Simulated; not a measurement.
**Run report: LiBSiH$_{5}$S (charge +1), single-point calculation**

The run: single-point calculation of LiBSiH$_{5}$S, charge +1. Method and program: RKS PBE-D4/def2-TZVPP.

The geometry comes from this level: PBE0-D4/def2-TZVP.

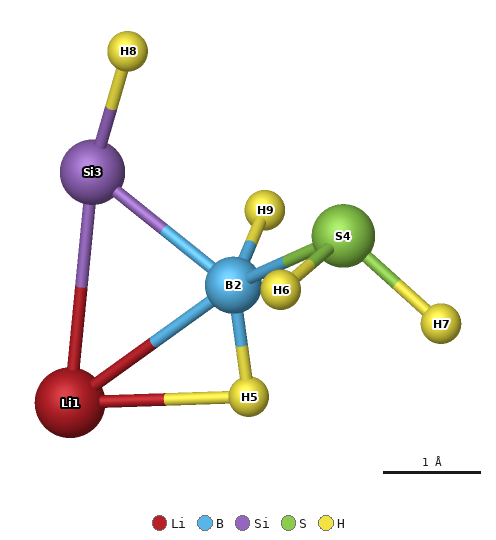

Figure 1. The structure as given in the input (ball-and-stick view, seen at a tilt; atoms are numbered from 1 in the order of the input). Sticks mark near contacts.

**Input file**
```yaml
crystal:
  periodic: [false, false, false]
  atoms:
    - {symbol: Li, position_ang: [-0.155857, -1.360654, 2.283993]}
    - {symbol: B, position_ang: [0.014328, -0.358205, 0.136248]}
    - {symbol: Si, position_ang: [-1.647617, 0.139369, 1.033924]}
    - {symbol: S, position_ang: [0.729808, 0.724866, -1.253359]}
    - {symbol: H, position_ang: [0.775177, -1.227159, 0.504221]}
    - {symbol: H, position_ang: [1.542574, 1.536856, -0.549990]}
    - {symbol: H, position_ang: [1.764478, 0.038752, -1.796523]}
    - {symbol: H, position_ang: [-2.117173, 1.222835, 0.113080]}
    - {symbol: H, position_ang: [-1.022922, -0.904769, -0.373738]}
basis:
  gaussian: {orbitals: def2-TZVPP}
total_charge: 1
hamiltonian: {xc: pbe, dispersion: d4}
```

Launched with:
```bash
dft run in.yaml --threads 2 --pin off --events-out ev --progress --plain --max-ram 4352MiB
```

**Output**
```
Functional definition: PBE
  name "PBE"
  cite "Perdew, Burke & Ernzerhof, Phys. Rev. Lett. 77, 3865 (1996) doi:10.1103/PhysRevLett.77.3865"
  parent pbe
  parameter kappa = 0.804
  parameter beta = 0.06672455060314922
  exchange = pbe_x(kappa = kappa, mu = beta*pi^2/3)
  correlation = pbe_c(beta = beta)
1181 factors; their error is unknown
mean field evaluation 1: about -19645.4378 eV, gradient 6.5e1 eV
mean field evaluation 2: about -19613.3544 eV, gradient 1.0e2 eV
mean field evaluation 4: about -19657.8842 eV, gradient 1.2e1 eV
mean field evaluation 8: about -19658.3966 eV, gradient 2.4e-1 eV
mean field evaluation 16: about -19658.3733 eV, gradient 3.1e-4 eV
mean field -19658.37333015 eV, -722.4318949588 hartree, gradient 7.8e-5 eV, S^2 0.000000; 0 other end points of the search recorded, 0 dependent functions left out
reference -19658.37338095 eV, -722.4318968259 hartree; 21, 21 occupied and 183, 183 virtual orbitals, 1181 factors
Total energy: -19658.56328662 eV, -722.4388757304 hartree
```

**Results in brief**

```tsv
quantity	value
outcome	converged
total energy	−19658.5633 eV
mean-field energy	−19658.3734 eV
dispersion energy	−0.1899 eV
SCF solution under orbital rotations	stable
hardware	2 threads of Arm Neoverse V2, 23 GiB of memory available, shared host
wall time	2.4 s (CPU time 4.6 s)
peak memory	0.24 GiB
```
